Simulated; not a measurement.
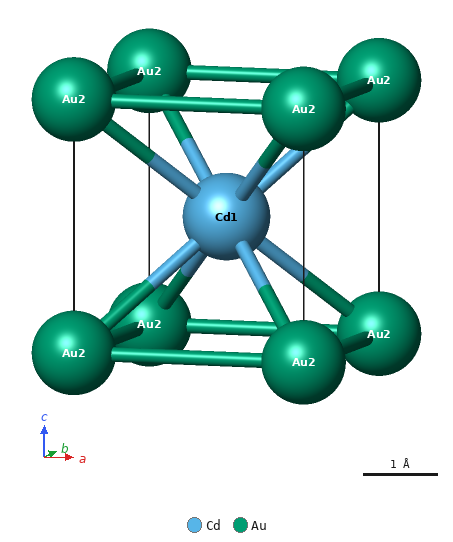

**Figure 1.** The input geometry (ball-and-stick view of the cell of the calculation, set on other vectors, seen slightly off an axis; atoms are numbered from 1 in the order of the input). An atom can appear more than once, as a periodic image.

## Geometry relaxation of CdAu (part 1 of 2)

System: CdAu (P4/mmm, 2 atoms in the cell).
Method: DFT PBEsol, scalar-relativistic, plane waves, PAW, no spin polarisation.

The structure derives from an entry of the Crystallography Open Database. It belongs to a series of runs on one base structure; here: uniaxial strain along a, b, c and atoms relaxed: +4.5 %. Figures and captions count atoms from 1; the log counts them from 0 in places.

### Input
```yaml
crystal:
  lattice:
    - [3.4667132808, 0.0, 0.0]
    - [0.0, 3.2801079009, 0.0]
    - [0.0, 0.0, 3.2801079009]
  atoms:
    - { symbol: Cd, position: [0.5, 0.5, 0.5] }
    - { symbol: Au, position: [0.0, 0.0, 0.0] }
basis:
  ecutwfc: 420
kpoints:
  mp_grid: { grid: [16, 16, 16] }
hamiltonian:
  xc: pbesol
scf:
  occupations: { method: gaussian, width: 0.1 }
output:
  forces: true
  stress: true
  eigenvalues: true
relax:
  adjacent_minimum: "off"
  f_tol: 0.008
  max_steps: 40
  cell: { stress_tol: 0.015, fix: [a, angles] }
```

Launched with:
```bash
dft run input.yaml --threads 1 --pin off --max-ram 2560MiB --backend cpu --events-out ev --progress --plain --runs-dir out
```

### The program's output
```
Engine: dft, aarch64-unknown-linux-gnu
Pseudopotentials: kind: paw
Pseudopotential: Cd, paw, valence charge 20, recommended cutoff 420 eV (normal), Cd.paw
Pseudopotential: Au, paw, valence charge 19, recommended cutoff 420 eV (normal), Au.paw
Functional definition: PBEsol
  exchange = pbesol_x
  correlation = pbesol_c
Crystal: 2 atoms, lattice volume = 37.299 Å³
Basis set: ecut = 420 eV, 739 PW (Γ), exchange–correlation on 48×48×48 points (8 copies of the dense FFT grid, shifted against one another)
Bands: 24, of which v1, the nominal top of the filled ones, is band 20 counted from 1 (19 counted from 0)
Symmetry: 16 space group operations
Space group: P4/mmm (ITA 123), of the structure as read, at distance tolerance 3.3e-5 Å
k-points: 405 of 4096
Non-local potential: Cd, projectors of the file, l = 0: 3, l = 1: 2, l = 2: 2, l = 3: 1
Non-local potential: Au, projectors of the file, l = 0: 3, l = 1: 2, l = 2: 2, l = 3: 1
PAW form: soft (Blöchl's): semilocal exchange-correlation on the pseudo side does not see the compensation charge
PAW frozen core: Cd, regenerated for the run's functional, and the local potential with it (the file was generated under x = pbe(κ = 0.804, μ = 0.2195149727645171), c = pbe(β = 0.06672455060314922))
PAW frozen core: Au, regenerated for the run's functional, and the local potential with it (the file was generated under x = pbe(κ = 0.804, μ = 0.2195149727645171), c = pbe(β = 0.06672455060314922))
PAW one-centre angular grid: Cd, 590 points (default); XC on 64 Gauss nodes
PAW one-centre angular grid: Au, 590 points (default); XC on 64 Gauss nodes
Initial density: superposition of atomic densities (neutral atoms: chi_scale 0, normalization atom), corrected by the library's trained network
Initial wavefunctions: pseudopotential atomic-orbital guess
Functional: x = pbesol(κ = 0.804, μ = 0.12345679012345678), c = pbesol(β = 0.046)
SCF iter   1: F=—  HF=-21191.523057 eV  |F-HF|=—  |Δ(HF+E_count)|=         —  Δρ=5.19e-3  dr2=7.56e-3  ethr=1.77e-3  ⟨swp⟩=5.4  Hψ=37291  notcnv=0
preconditioner: auto → Kerker (q_TF=auto, 2.749 Å⁻¹)  [metal: Δε(μ)=0.005 eV  Ē_g=12.657 eV  σ=0.100 eV  W_gap=0.03  n_scr=18 (ndim 8)  ℏωp=29.2 eV  f_vac=0.000  D(μ)=0.54/eV (n_scr^D=0)]
SCF iter   2: F=—  HF=-21191.521720 eV  |F-HF|=—  |Δ(HF+E_count)|=   1.34e-3  Δρ=1.87e-3  dr2=9.27e-4  ethr=1.94e-5  ⟨swp⟩=2.4  Hψ=18361  notcnv=0
SCF iter   3: F=—  HF=-21191.521479 eV  |F-HF|=—  |Δ(HF+E_count)|=   2.41e-4  Δρ=5.39e-4  dr2=5.37e-5  ethr=2.38e-6  ⟨swp⟩=2.2  Hψ=13144  notcnv=0
SCF iter   4: F=—  HF=-21191.521466 eV  |F-HF|=—  |Δ(HF+E_count)|=   1.28e-5  Δρ=9.11e-5  dr2=2.92e-6  ethr=1.38e-7  ⟨swp⟩=2.3  Hψ=15641  notcnv=0
SCF iter   5: F=—  HF=-21191.521465 eV  |F-HF|=—  |Δ(HF+E_count)|=   4.81e-7  Δρ=2.98e-5  dr2=3.50e-7  ethr=7.48e-9  ⟨swp⟩=2.3  Hψ=13630  notcnv=0
SCF iter   6: F=-21191.521465 eV  HF=-21191.521465 eV  |F-HF|=2.10e-8  |Δ(HF+E_count)|=   8.46e-8  Δρ=9.90e-6  dr2=3.15e-8  ethr=2.56e-10  ⟨swp⟩=5.2  Hψ=34086  notcnv=0
SCF 1 converged in 6 iterations: F = -21191.521465 eV  dr2 = 3.15e-8
  greatest PAW one-centre occupation: 1.001 electrons in one spin orbital (limit 2), on the Au atom at site 1 (counted from 0), in its partial waves of l = 0
relax step   1: F+E_penalty+E_count = -21191.52146538 eV  Δ(F+E_penalty+E_count) = +0.000e0 eV  max|allowed force component| = 3.787e-29 eV/Å  Δτ_max = 0.0000 Å  P = -2.363 GPa  Ω = 37.299 Å³  fix = [a, alpha, beta, gamma]  reactions: a -2.530 GPa  (6 SCF iters, dr2 threshold 1.00e-7 eV, accepted)
Crystal: 2 atoms, lattice volume = 35.802 Å³
Basis set: ecut = 420 eV, 699 PW (Γ), exchange–correlation on 48×48×48 points (8 copies of the dense FFT grid, shifted against one another)
Initial density: handed on by an earlier stage of this run
Initial wavefunctions: those handed on with the density
iter 1 solved again at ethr=3.95e-5 eV; its pass at ethr=3.10e-3 eV (dr2=1.54e-2 eV) is discarded
SCF iter   1: F=—  HF=-21191.526933 eV  |F-HF|=—  |Δ(HF+E_count)|=         —  Δρ=5.05e-3  dr2=1.54e-2  ethr=3.95e-5  ⟨swp⟩=1.0  Hψ=56303  notcnv=0
preconditioner: auto → Kerker (q_TF=auto, 2.767 Å⁻¹)  [metal: Δε(μ)=0.025 eV  Ē_g=13.025 eV  σ=0.100 eV  W_gap=0.14  n_scr=18 (ndim 8)  ℏωp=29.8 eV  f_vac=0.000  D(μ)=0.52/eV (n_scr^D=0)]
SCF iter   2: F=—  HF=-21191.523489 eV  |F-HF|=—  |Δ(HF+E_count)|=   3.44e-3  Δρ=2.38e-3  dr2=3.19e-3  ethr=3.94e-5  ⟨swp⟩=1.7  Hψ=10236  notcnv=0
SCF iter   3: F=—  HF=-21191.522553 eV  |F-HF|=—  |Δ(HF+E_count)|=   9.35e-4  Δρ=7.95e-4  dr2=2.74e-4  ethr=8.17e-6  ⟨swp⟩=2.0  Hψ=11400  notcnv=0
SCF iter   4: F=—  HF=-21191.522476 eV  |F-HF|=—  |Δ(HF+E_count)|=   7.78e-5  Δρ=1.99e-4  dr2=1.10e-5  ethr=7.03e-7  ⟨swp⟩=2.0  Hψ=17313  notcnv=0
SCF iter   5: F=—  HF=-21191.522484 eV  |F-HF|=—  |Δ(HF+E_count)|=   8.53e-6  Δρ=6.29e-5  dr2=1.73e-6  ethr=2.82e-8  ⟨swp⟩=2.0  Hψ=16549  notcnv=0
SCF iter   6: F=-21191.522484 eV  HF=-21191.522484 eV  |F-HF|=9.28e-8  |Δ(HF+E_count)|=   4.14e-7  Δρ=2.10e-5  dr2=1.51e-7  ethr=5.13e-10  ⟨swp⟩=3.1  Hψ=38199  notcnv=0
the search or the solves at the SCF's close seem to have found levels that the self-consistency loop had missed (the run counts 1). By its estimate they hold under 1e-12 electrons; where the run keeps them, the occupations were computed again with them
SCF 2 converged in 6 iterations: F = -21191.522484 eV  dr2 = 1.51e-7
relax step   2: F+E_penalty+E_count = -21191.52248359 eV  Δ(F+E_penalty+E_count) = -1.018e-3 eV  max|allowed force component| = 2.840e-29 eV/Å  Δτ_max = 0.0000 Å  P = +2.379 GPa  Ω = 35.802 Å³  energy of the carried Pulay correction = +4.480e-4 eV  fix = [a, alpha, beta, gamma]  reactions: a +2.370 GPa  (6 SCF iters, dr2 threshold 2.00e-7 eV, accepted)
Crystal: 2 atoms, lattice volume = 36.556 Å³
Basis set: ecut = 420 eV, 707 PW (Γ), exchange–correlation on 48×48×48 points (8 copies of the dense FFT grid, shifted against one another)
iter 1 solved again at ethr=9.95e-6 eV; its pass at ethr=3.10e-3 eV (dr2=3.88e-3 eV) is discarded
SCF iter   1: F=—  HF=-21191.528551 eV  |F-HF|=—  |Δ(HF+E_count)|=         —  Δρ=2.53e-3  dr2=3.98e-3  ethr=9.95e-6  ⟨swp⟩=1.3  Hψ=48246  notcnv=0
preconditioner: auto → Kerker (q_TF=auto, 2.758 Å⁻¹)  [metal: Δε(μ)=0.015 eV  Ē_g=12.865 eV  σ=0.100 eV  W_gap=0.08  n_scr=18 (ndim 8)  ℏωp=29.5 eV  f_vac=0.000  D(μ)=0.54/eV (n_scr^D=0)]
SCF iter   2: F=—  HF=-21191.527665 eV  |F-HF|=—  |Δ(HF+E_count)|=   8.86e-4  Δρ=1.23e-3  dr2=8.74e-4  ethr=9.95e-6  ⟨swp⟩=1.7  Hψ=10141  notcnv=0
SCF iter   3: F=—  HF=-21191.527419 eV  |F-HF|=—  |Δ(HF+E_count)|=   2.46e-4  Δρ=4.06e-4  dr2=6.52e-5  ethr=2.24e-6  ⟨swp⟩=2.0  Hψ=11853  notcnv=0
SCF iter   4: F=—  HF=-21191.527414 eV  |F-HF|=—  |Δ(HF+E_count)|=   5.27e-6  Δρ=8.26e-5  dr2=2.33e-6  ethr=1.67e-7  ⟨swp⟩=2.1  Hψ=17120  notcnv=0
SCF iter   5: F=—  HF=-21191.527413 eV  |F-HF|=—  |Δ(HF+E_count)|=   5.58e-7  Δρ=2.93e-5  dr2=3.67e-7  ethr=5.13e-10  ⟨swp⟩=5.6  Hψ=41569  notcnv=0
SCF iter   6: F=-21191.527413 eV  HF=-21191.527413 eV  |F-HF|=8.00e-9  |Δ(HF+E_count)|=   9.00e-8  Δρ=8.71e-6  dr2=2.28e-8  ethr=5.13e-10  ⟨swp⟩=4.9  Hψ=37634  notcnv=0
SCF 3 converged in 6 iterations: F = -21191.527413 eV  dr2 = 2.28e-8
relax step   3: F+E_penalty+E_count = -21191.52741301 eV  Δ(F+E_penalty+E_count) = -4.929e-3 eV  max|allowed force component| = 7.534e-29 eV/Å  Δτ_max = 0.0000 Å  P = -0.175 GPa  Ω = 36.556 Å³  energy of the carried Pulay correction = +2.202e-4 eV  fix = [a, alpha, beta, gamma]  reactions: a -0.257 GPa  (6 SCF iters, dr2 threshold 2.00e-7 eV, accepted)
Crystal: 2 atoms, lattice volume = 36.515 Å³
iter 1 solved again at ethr=2.90e-8 eV; its pass at ethr=3.10e-3 eV (dr2=1.13e-5 eV) is discarded
SCF iter   1: F=—  HF=-21191.527438 eV  |F-HF|=—  |Δ(HF+E_count)|=         —  Δρ=1.37e-4  dr2=1.13e-5  ethr=2.90e-8  ⟨swp⟩=2.1  Hψ=46444  notcnv=0
preconditioner: auto → Kerker (q_TF=auto, 2.758 Å⁻¹)  [metal: Δε(μ)=0.015 eV  Ē_g=12.871 eV  σ=0.100 eV  W_gap=0.08  n_scr=18 (ndim 8)  ℏωp=29.5 eV  f_vac=0.000  D(μ)=0.54/eV (n_scr^D=0)]
SCF iter   2: F=—  HF=-21191.527444 eV  |F-HF|=—  |Δ(HF+E_count)|=   5.79e-6  Δρ=6.58e-5  dr2=2.32e-6  ethr=2.90e-8  ⟨swp⟩=2.0  Hψ=10597  notcnv=0
SCF iter   3: F=—  HF=-21191.527443 eV  |F-HF|=—  |Δ(HF+E_count)|=   6.81e-7  Δρ=2.13e-5  dr2=2.06e-7  ethr=5.94e-9  ⟨swp⟩=2.0  Hψ=10925  notcnv=0
SCF iter   4: F=-21191.527443 eV  HF=-21191.527443 eV  |F-HF|=5.31e-9  |Δ(HF+E_count)|=   5.22e-8  Δρ=6.32e-6  dr2=1.01e-8  ethr=1.16e-10  ⟨swp⟩=4.5  Hψ=31692  notcnv=0
SCF 4 converged in 4 iterations: F = -21191.527443 eV  dr2 = 1.01e-8
relax step   4: F+E_penalty+E_count = -21191.52744323 eV  Δ(F+E_penalty+E_count) = -3.023e-5 eV  max|allowed force component| = 1.499e-29 eV/Å  Δτ_max = 0.0000 Å  P = -0.046 GPa  Ω = 36.515 Å³  energy of the carried Pulay correction = +2.324e-4 eV  fix = [a, alpha, beta, gamma]  reactions: a -0.125 GPa  (4 SCF iters, dr2 threshold 4.51e-8 eV, accepted)
Initial wavefunctions: pseudopotential atomic-orbital guess (no wavefunctions were taken with the density)
iter 1 solved again at ethr=1.65e-9 eV; its pass at ethr=3.10e-3 eV (dr2=6.42e-7 eV) is discarded
SCF iter   1: F=—  HF=-21191.527191 eV  |F-HF|=—  |Δ(HF+E_count)|=         —  Δρ=5.33e-5  dr2=1.84e-7  ethr=1.65e-9  ⟨swp⟩=4.2  Hψ=69374  notcnv=0
preconditioner: auto → Kerker (q_TF=auto, 2.758 Å⁻¹)  [metal: Δε(μ)=0.003 eV  Ē_g=12.868 eV  σ=0.100 eV  W_gap=0.02  n_scr=18 (ndim 8)  ℏωp=29.5 eV  f_vac=0.000  D(μ)=0.54/eV (n_scr^D=0)]
SCF iter   2: F=—  HF=-21191.527199 eV  |F-HF|=—  |Δ(HF+E_count)|=   8.51e-6  Δρ=2.69e-5  dr2=4.60e-8  ethr=4.71e-10  ⟨swp⟩=2.9  Hψ=19307  notcnv=0
SCF iter   3: F=—  HF=-21191.527199 eV  |F-HF|=—  |Δ(HF+E_count)|=   2.14e-8  Δρ=5.49e-6  dr2=2.69e-9  ethr=1.18e-10  ⟨swp⟩=2.9  Hψ=17626  notcnv=0
SCF iter   4: F=—  HF=-21191.527199 eV  |F-HF|=—  |Δ(HF+E_count)|=  7.75e-10  Δρ=5.90e-7  dr2=9.12e-11  ethr=6.89e-12  ⟨swp⟩=2.6  Hψ=17014  notcnv=0
SCF iter   5: F=—  HF=-21191.527199 eV  |F-HF|=—  |Δ(HF+E_count)|=  2.18e-11  Δρ=2.15e-7  dr2=2.17e-11  ethr=1.00e-12  ⟨swp⟩=1.0  Hψ=9720  notcnv=0
SCF iter   6: F=—  HF=-21191.527199 eV  |F-HF|=—  |Δ(HF+E_count)|=  7.28e-12  Δρ=6.54e-8  dr2=1.92e-12  ethr=1.00e-12  ⟨swp⟩=1.0  Hψ=9720  notcnv=0
SCF iter   7: F=-21191.527199 eV  HF=-21191.527199 eV  |F-HF|=7.28e-12  |Δ(HF+E_count)|=  3.64e-12  Δρ=9.55e-9  dr2=3.56e-14  ethr=1.00e-12  ⟨swp⟩=4.6  Hψ=32340  notcnv=0
SCF 5 converged in 7 iterations: F = -21191.527199 eV  dr2 = 3.56e-14
relax step   5: F+E_penalty+E_count = -21191.52719906 eV  Δ(F+E_penalty+E_count) = +2.442e-4 eV  max|allowed force component| = 6.390e-29 eV/Å  Δτ_max = 0.0000 Å  P = -0.042 GPa  Ω = 36.515 Å³  fix = [a, alpha, beta, gamma]  reactions: a -0.121 GPa  stress off target by 3.06e-3 GPa on what of the cell is left free  SCF on the basis re-selected at this cell (its energy is not comparable with the rows above)  (7 SCF iters)
```

Time and hardware: the PBEsol cell relaxation behind this (2 atoms in its input) took 90 s of wall time on one thread of Arm Neoverse V1, with a peak memory of 0.56 GiB. The host was shared, and the program was a development build.
